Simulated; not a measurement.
# GaSe: optical spectrum from first principles

What colour and refractive index does GaSe have at this level of theory? The cell comes from an older database entry, whose edges can differ from later determinations, mostly by under a per cent.

Program: an electronic-structure code. Level of theory: DFT, PBE, plane-wave PAW, default files, scalar-relativistic, independent-particle optical response without local fields. Results are calculated unless marked as measured.

The database entry behind the starting cell differs from later determinations by our own check (a about 0.4 % short), so it need not match the best structure at ambient conditions.

## (1) Starting point

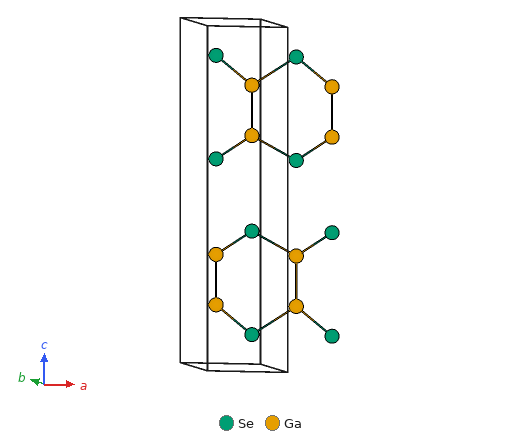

The starting structure, seen slightly off an axis (selenium teal, gallium orange). 2×1×1 cells are drawn.

## (2) Ground state and bands

First the ground state: is it a metal or has it a gap?

This step: DFT, PBE, plane-wave PAW, default files, scalar-relativistic, ground state.

The input, input.yaml:

```yaml
crystal:
  lattice:
    - [3.742, 0.0, 0.0]
    - [-1.871, 3.240667061, 0.0]
    - [0.0, 0.0, 15.919]
  atoms:
    - { symbol: Se, position: [0.6666666667, 0.3333333333, 0.4] }
    - { symbol: Se, position: [0.3333333333, 0.6666666667, 0.9] }
    - { symbol: Se, position: [0.6666666667, 0.3333333333, 0.1] }
    - { symbol: Se, position: [0.3333333333, 0.6666666667, 0.6] }
    - { symbol: Ga, position: [0.6666666667, 0.3333333333, 0.823] }
    - { symbol: Ga, position: [0.3333333333, 0.6666666667, 0.323] }
    - { symbol: Ga, position: [0.6666666667, 0.3333333333, 0.677] }
    - { symbol: Ga, position: [0.3333333333, 0.6666666667, 0.177] }
kpoints:
  mp_grid: { grid: [7, 7, 2] }
  band_path:
    path:
      - [[0.0, 0.0, 0.0], [0.5, 0.0, 0.0], [0.33333333, 0.33333333, 0.0], [0.0, 0.0, 0.0], [0.0, 0.0, 0.5], [0.5, 0.0, 0.5], [0.33333333, 0.33333333, 0.5], [0.0, 0.0, 0.5]]
      - [[0.5, 0.0, 0.5], [0.5, 0.0, 0.0]]
      - [[0.33333333, 0.33333333, 0.0], [0.33333333, 0.33333333, 0.5]]
    npoints: 6
scf:
  occupations: { method: fermi_dirac, width: 0.05 }
  n_extra_bands: 12
hamiltonian:
  xc: pbe
  pseudopotentials: { kind: paw }
output:
  forces: true
  stress: true
  populations: true
  write_bands: true
  write_density: true
  write_potential: true
  elf: true
  volumetric_format: npy
```

The run is started by

```console
> dft run input.yaml --threads 4 --pin off --max-ram 8192MiB --backend cpu --events-out ev --progress --plain --runs-dir out
```

Numbers of over 12 decimals in the logs are rounded to 6 here.

The log of the run:

```text
scf.n_extra_bands = 12 over 58 filled bands (N_el = 116.0): the run solves 70 bands
Engine: dft, x86_64-unknown-linux-gnu
Pseudopotentials: kind: paw
Pseudopotential: Se, paw, valence charge 16, recommended cutoff 420 eV (normal), Se.paw
Pseudopotential: Ga, paw, valence charge 13, recommended cutoff 420 eV (normal), Ga.paw
Functional definition: PBE
  parameter kappa = 0.804
  parameter beta = 0.066725
  exchange = pbe_x(kappa = kappa, mu = beta*pi^2/3)
  correlation = pbe_c(beta = beta)
Crystal: 8 atoms, lattice volume = 193.043 Å³
Basis set: ecut = 420 eV, 3797 PW (Γ), exchange–correlation on 54×54×216 points (8 copies of the dense FFT grid, shifted against one another)
Bands: 70, of which v1, the nominal top of the filled ones, is band 58 counted from 1 (57 counted from 0)
Symmetry: 24 space group operations
Space group: P63/mmc (ITA 194), of the structure as read, at distance tolerance 5.8e-5 Å
k-points: 16 of 98
Non-local potential: Se, projectors of the file, l = 0: 2, l = 1: 2, l = 2: 3, l = 3: 1
Non-local potential: Ga, projectors of the file, l = 0: 2, l = 1: 2, l = 2: 3, l = 3: 1
PAW form: soft (Blöchl's): semilocal exchange-correlation on the pseudo side does not see the compensation charge
PAW one-centre angular grid: Se, 590 points (default); XC on 64 Gauss nodes
PAW one-centre angular grid: Ga, 590 points (default); XC on 64 Gauss nodes
Initial density: superposition of atomic densities (neutral atoms: chi_scale 0, normalization atom), corrected by the library's trained network
Initial wavefunctions: pseudopotential atomic-orbital guess
Functional: x = pbe(κ = 0.804, μ = 0.219515), c = pbe(β = 0.066725)
SCF iter   1: F=—  HF=-37012.839812 eV  |F-HF|=—  |Δ(HF+E_count)|=         —  Δρ=1.43e-3  dr2=4.56e-3  ethr=1.77e-3  ⟨swp⟩=5.9  Hψ=4117  notcnv=0  defer=3
preconditioner: auto → Resta (q_TF=auto, 2.506 Å⁻¹)  ε∞=3.5  [insulator: Δε(μ)=1.216 eV  Ē_g=14.649 eV  σ=0.050 eV  W_gap=1.00  n_scr=66 (ndim 8)  ℏωp=23.3 eV  f_vac=0.088  D(μ)=0.00/eV (n_scr^D=0)  ε∞_Penn≈3.5]
SCF iter   2: F=—  HF=-37012.839573 eV  |F-HF|=—  |Δ(HF+E_count)|=   2.39e-4  Δρ=7.82e-4  dr2=9.34e-4  ethr=3.93e-6  ⟨swp⟩=2.2  Hψ=2010  notcnv=0  defer=16
SCF iter   3: F=—  HF=-37012.839781 eV  |F-HF|=—  |Δ(HF+E_count)|=   2.08e-4  Δρ=2.17e-4  dr2=1.65e-4  ethr=8.05e-7  ⟨swp⟩=2.0  Hψ=1978  notcnv=0  defer=16
SCF iter   4: F=—  HF=-37012.839759 eV  |F-HF|=—  |Δ(HF+E_count)|=   2.20e-5  Δρ=6.89e-5  dr2=8.84e-6  ethr=1.43e-7  ⟨swp⟩=2.0  Hψ=1978  notcnv=0  defer=16
SCF iter   5: F=—  HF=-37012.839792 eV  |F-HF|=—  |Δ(HF+E_count)|=   3.23e-5  Δρ=2.79e-5  dr2=1.24e-6  ethr=7.62e-9  ⟨swp⟩=2.0  Hψ=1978  notcnv=0  defer=16
SCF iter   6: F=—  HF=-37012.839792 eV  |F-HF|=—  |Δ(HF+E_count)|=   8.31e-8  Δρ=1.52e-5  dr2=4.90e-7  ethr=1.07e-9  ⟨swp⟩=2.0  Hψ=1978  notcnv=0  defer=16
SCF iter   7: F=-37012.839792 eV  HF=-37012.839792 eV  |F-HF|=5.04e-8  |Δ(HF+E_count)|=   6.49e-8  Δρ=4.19e-6  dr2=3.73e-8  ethr=8.62e-11  ⟨swp⟩=10.4  Hψ=8068  notcnv=0
SCF 1 converged in 7 iterations: F = -37012.839792 eV  dr2 = 3.73e-8
  greatest PAW one-centre occupation: 1.000 electrons in one spin orbital (limit 2), on the Se atom at site 2 (counted from 0), in its partial waves of l = 2
NSCF: frozen V_eff on 57 k-points
SCF converged after 7 iterations
Free energy (F): -37012.839792 eV
Harris-Foulkes:  -37012.839792 eV  (|F-HF|=5.04e-8)
Internal energy: -37012.839792 eV  (E = F + TS)
E sigma→0 (E₀):  -37012.839792 eV
Entropy (-TS):   -0.000000 eV (-0.000 meV/atom)
Fermi energy:    8.000531 eV
--- Per-component energies (eV) ---
  E_band       = -1842.436679
  E_kinetic    = 937.040243
  E_local      = -18705.678980  (includes V_loc(G=0)·N_el)
  E_nonlocal   = -685.421013
  E_hartree    = 9000.869130
  E_xc         = -693.821367
  E_vxc        = -625.242949  (∫ρ·V_xc dr)
  E_paw        = -15598.084380  (= ΣΔE_a)
  E_vpaw       = -764.871642  (= ΣTr[D̂ρ^β])
  E_aug_tail   = -0.002839  (compensation charges beyond the density's cutoff)
  E_ewald      = -11267.740585
  E_smearing   = -0.000000  (= −TS)
  E_closure    = 0.000000  (closes the sum)
  Σ components = -37012.839792   (vs F -37012.839792, Δ=0.00e0)
--- Forces (eV/Å), atoms counted from 1 ---
  atom   1  Se     0.00000000     0.00000000    -0.25575120
  atom   2  Se     0.00000000     0.00000000    -0.25575120
  atom   3  Se     0.00000000     0.00000000     0.25575120
  atom   4  Se     0.00000000     0.00000000     0.25575120
  atom   5  Ga    -0.00000000     0.00000000     1.24467100
  atom   6  Ga    -0.00000000     0.00000000     1.24467100
  atom   7  Ga    -0.00000000     0.00000000    -1.24467100
  atom   8  Ga    -0.00000000     0.00000000    -1.24467100
  max |Σ_I F_I| component: 1.62e-17 eV/Å
--- Stress (GPa, compression-positive) ---
        2.056918      -0.000000       0.000000
        0.000000       2.056918       0.000000
        0.000000       0.000000       4.861804
  P = ⅓ Tr σ = 2.9919 GPa (29.919 kbar)
--- Band table (eV; the first three rows and the last of 16) ---
  k-point 0: bands = [... 54 lower, 6.3652, 6.5062, 6.5062, 7.4108, 8.6250, 9.6450, 9.9209, 9.9977, ... 8 higher]
  k-point 1: bands = [... 54 lower, 6.4626, 6.4626, 6.5438, 6.5438, 9.2566, 9.2566, 9.9568, 9.9568, ... 8 higher]
  k-point 2: bands = [... 54 lower, 6.0644, 6.1785, 6.2399, 7.1909, 9.7547, 10.1748, 10.2371, 10.4540, ... 8 higher]
  k-point 15: bands = [... 54 lower, 5.0836, 5.0836, 5.4494, 5.4494, 9.2009, 9.2009, 10.0645, 10.0645, ... 8 higher]
--- Löwdin populations: 8 sites ---
  site symbol       q [e]
     0     Se     16.0261
     1     Se     16.0261
     2     Se     16.0261
     3     Se     16.0261
     4     Ga     12.9144
     5     Ga     12.9144
     6     Ga     12.9144
     7     Ga     12.9144
  spilling = 0.002050 (of n_electrons = 116.000000)
```

Run time: 8.2 s. Hardware: 4 threads of Intel Xeon Platinum 8252C at 3.80GHz (Skylake/Cascade Lake), shared host; peak memory 0.94 GiB; 23 s of CPU time.

In the SCF lines HF is the Harris–Foulkes energy and dr2 the Hartree energy of the density residual, in eV; the loop may stop once dr2 is under the threshold and the program's other checks hold. Hψ counts applications of the Hamiltonian.

This step gave:

| Property | Result |
| --- | --- |
| free energy | -37012.8398 eV |
| Fermi energy | 8.001 eV |
| gap by band count | 1.214 eV |
| electrons | 116 |
| symmetry operations | 24 |
| pressure | 2.992 GPa |
| volume | 193.0 Å³ |
| gap on the path | 1.214 eV |
| least direct gap on the path | 1.214 eV |

There is a gap, 1.21 eV on the path, so no carriers' term is needed. The cell is left with a pressure of 3.0 GPa and forces up to 1.24 eV/Å, as it stands unrelaxed at this level.

The electronic bands at the labelled points (eV, zero at the Fermi level; v1 is the highest filled band, c1 the lowest empty one):

| point | v4 | v3 | v2 | v1 | c1 | c2 | c3 | c4 |
| --- | --- | --- | --- | --- | --- | --- | --- | --- |
| Γ | -1.64 | -1.49 | -1.49 | -0.59 | 0.62 | 1.64 | 1.92 | 2.00 |
| M | -2.89 | -2.72 | -2.67 | -2.51 | 0.67 | 0.72 | 1.34 | 1.51 |
| K | -2.90 | -2.90 | -2.75 | -2.75 | 0.76 | 1.36 | 2.26 | 2.26 |
| Γ | -1.64 | -1.49 | -1.49 | -0.59 | 0.62 | 1.64 | 1.92 | 2.00 |
| A | -1.54 | -1.54 | -1.46 | -1.46 | 1.26 | 1.26 | 1.96 | 1.96 |
| L | -2.79 | -2.79 | -2.75 | -2.75 | 0.94 | 0.94 | 1.15 | 1.15 |
| H | -3.29 | -3.29 | -2.49 | -2.49 | 1.02 | 1.02 | 2.06 | 2.06 |
| A | -1.54 | -1.54 | -1.46 | -1.46 | 1.26 | 1.26 | 1.96 | 1.96 |
| jump to L | -2.79 | -2.79 | -2.75 | -2.75 | 0.94 | 0.94 | 1.15 | 1.15 |
| M | -2.89 | -2.72 | -2.67 | -2.51 | 0.67 | 0.72 | 1.34 | 1.51 |
| jump to K | -2.90 | -2.90 | -2.75 | -2.75 | 0.76 | 1.36 | 2.26 | 2.26 |
| H | -3.29 | -3.29 | -2.49 | -2.49 | 1.02 | 1.02 | 2.06 | 2.06 |

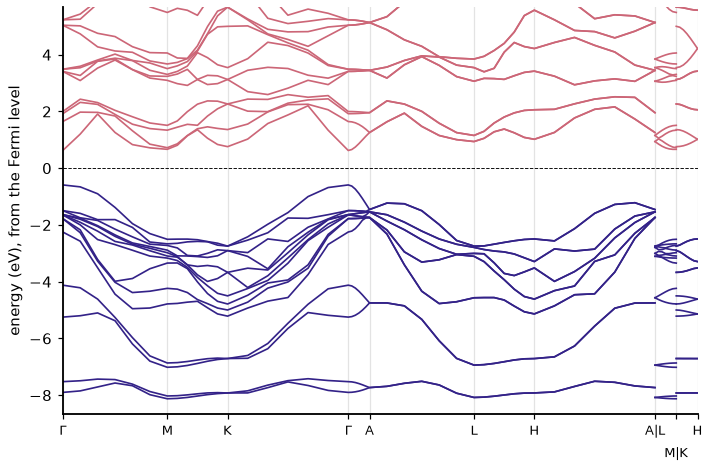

Electronic bands along the path; lines of filled and empty bands in two colours.

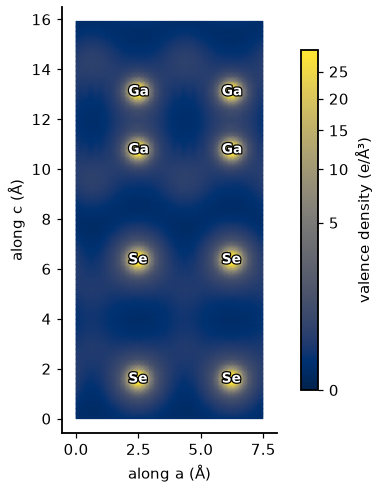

Valence density in the ac plane at fractional y = 0.333, with atoms of Se and Ga within 0.2 Å of it. It is the smooth field of the valence electrons, not physical close to the nuclei. The colour scale is stretched toward low values.

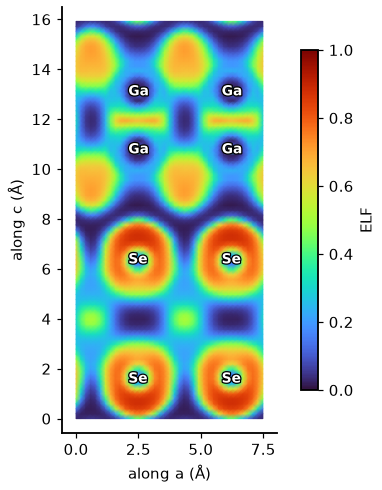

ELF in the ac plane at fractional y = 0.333, with atoms of Se and Ga within 0.2 Å of it. It is the smooth field of the valence electrons, not physical close to the nuclei.

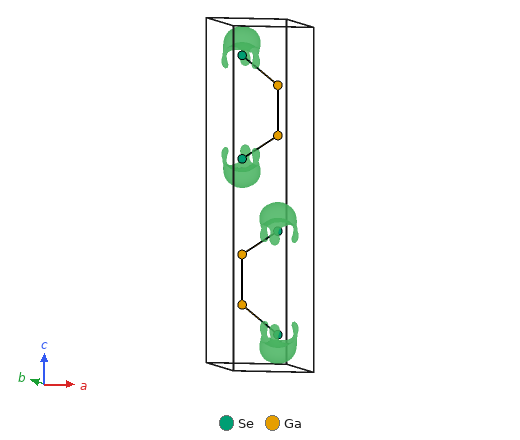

Surface of ELF = 0.8.

(Part 1 of 2 ends here.)

[Logs are printed without paths, hosts, clocks, repeated set-up lines and the standing remarks that a program may print on its own settings, such as how far it seeks lower states.]

[Hosts, paths, dates, database ids (printed as entryN), source tags and the programs' standing remarks are cut or masked in the printed files.]
